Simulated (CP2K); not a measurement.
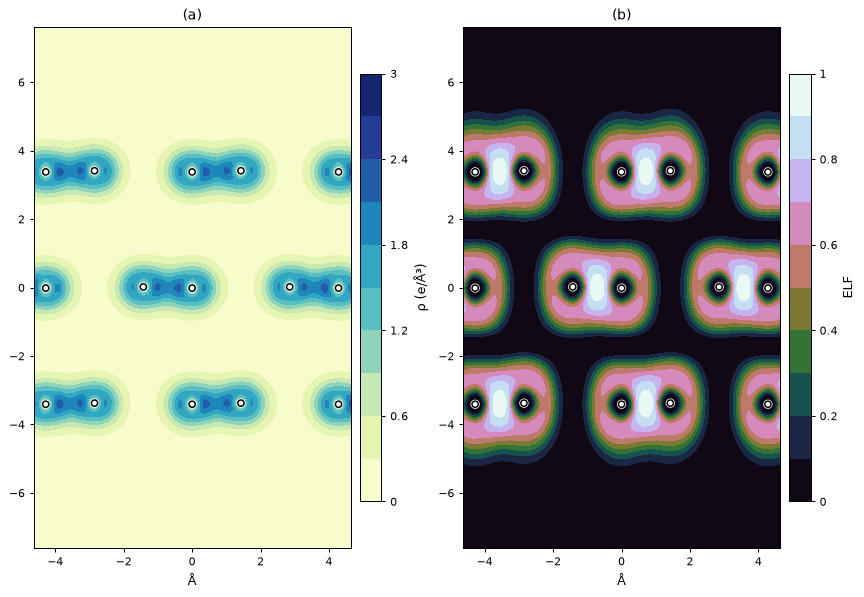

*C (slab). (a) valence pseudo-density; (b) ELF on the (110) plane of the calculation cell, a cut from vacuum to vacuum. Circles mark the nuclei in the plane (C).*

Not relaxed (largest force 0.6 eV/Å).

Method: Kohn-Sham DFT of a periodic cell, PBE, GTH-PBE with UZH-TZVP basis (CP2K 2026.2).

In a pseudopotential calculation such maps are meaningful between the atoms, not at the nuclei.

The calculation's input:

```
&GLOBAL
  PROJECT c_workfunction
  RUN_TYPE ENERGY_FORCE
  PRINT_LEVEL LOW
&END GLOBAL
&FORCE_EVAL
  METHOD QS
  &DFT
    BASIS_SET_FILE_NAME BASIS_MOLOPT_UZH
    POTENTIAL_FILE_NAME POTENTIAL_UZH
    &MGRID
      CUTOFF 450
      REL_CUTOFF 60
      NGRIDS 5
    &END MGRID
    &QS
      METHOD GPW
      EPS_DEFAULT 1.0E-10
    &END QS
    &KPOINTS
      SCHEME MONKHORST-PACK 12 12 1
      GAMMA_CENTERED T
      SYMMETRY T
      SYMMETRY_BACKEND SPGLIB
    &END KPOINTS
    &SCF
      SCF_GUESS ATOMIC
      EPS_SCF 1.0E-6
      MAX_SCF 100
      ADDED_MOS 18
      CHOLESKY OFF
      EPS_EIGVAL 1.0E-7
      &DIAGONALIZATION ON
        ALGORITHM STANDARD
      &END DIAGONALIZATION
      &MIXING ON
        METHOD BROYDEN_MIXING
        ALPHA 0.2
        BETA 1.5
        NBUFFER 8
      &END MIXING
      &SMEAR ON
        METHOD FERMI_DIRAC
        ELECTRONIC_TEMPERATURE 580.23
      &END SMEAR
    &END SCF
    &XC
      &XC_FUNCTIONAL
        &GGA_X_PBE
        &END GGA_X_PBE
        &GGA_C_PBE
        &END GGA_C_PBE
      &END XC_FUNCTIONAL
    &END XC
    &PRINT
      &KPOINTS ON
      &END KPOINTS
      &MULLIKEN ON
      &END MULLIKEN
      &MO ON
        ENERGIES T
        OCCUPATION_NUMBERS T
        &EACH
          QS_SCF 0
        &END EACH
        ADD_LAST NUMERIC
      &END MO
      &LOWDIN ON
      &END LOWDIN
      &HIRSHFELD ON
        SHAPE_FUNCTION DENSITY
      &END HIRSHFELD
      &E_DENSITY_CUBE ON
        STRIDE 1
      &END E_DENSITY_CUBE
      &V_HARTREE_CUBE ON
        STRIDE 1
      &END V_HARTREE_CUBE
      &ELF_CUBE ON
        STRIDE 1
      &END ELF_CUBE
    &END PRINT
  &END DFT
  &SUBSYS
    &CELL
      A 2.4699988104 0.0000000000 0.0000000000
      B -1.2349994052 2.1390817171 0.0000000000
      C 0.0000000000 0.0000000000 21.8239500000
      PERIODIC XYZ
    &END CELL
    &COORD
      SCALED
      C   0.0000000000 0.0000000000 0.3436591451
      C   0.3333333333 0.6666666666 0.3452147755
      C   0.0000000000 0.0000000000 0.4992221848
      C   0.6666666667 0.3333333334 0.5007778152
      C   0.0000000000 0.0000000000 0.6547852245
      C   0.3333333333 0.6666666666 0.6563408549
    &END COORD
    &KIND C
      BASIS_SET TZVP-MOLOPT-PBE-GTH-q4
      POTENTIAL GTH-PBE-q4
    &END KIND
    &PRINT
      &ATOMIC_COORDINATES ON
      &END ATOMIC_COORDINATES
      &CELL ON
      &END CELL
      &SYMMETRY ON
      &END SYMMETRY
    &END PRINT
  &END SUBSYS
  &PRINT
    &FORCES ON
    &END FORCES
  &END PRINT
&END FORCE_EVAL
```

Launched as:

```sh
OMP_NUM_THREADS=1 mpirun -n 2 cp2k.psmp -i c_workfunction.inp -o c_workfunction.out
```

Read the bonding off the picture.

Answer. The section cuts through C sites. C–C (1.43 Å): ρ is about 1.9 e/Å³ halfway; the ELF peaks at about 0.95 between the atoms; a covalent bond. The density dies away to nearly zero in the vacuum.

Timing: the CP2K run behind this took 47 s of wall time on 2 MPI ranks of Arm Neoverse V1. The host was shared with other jobs, which can slow a run.
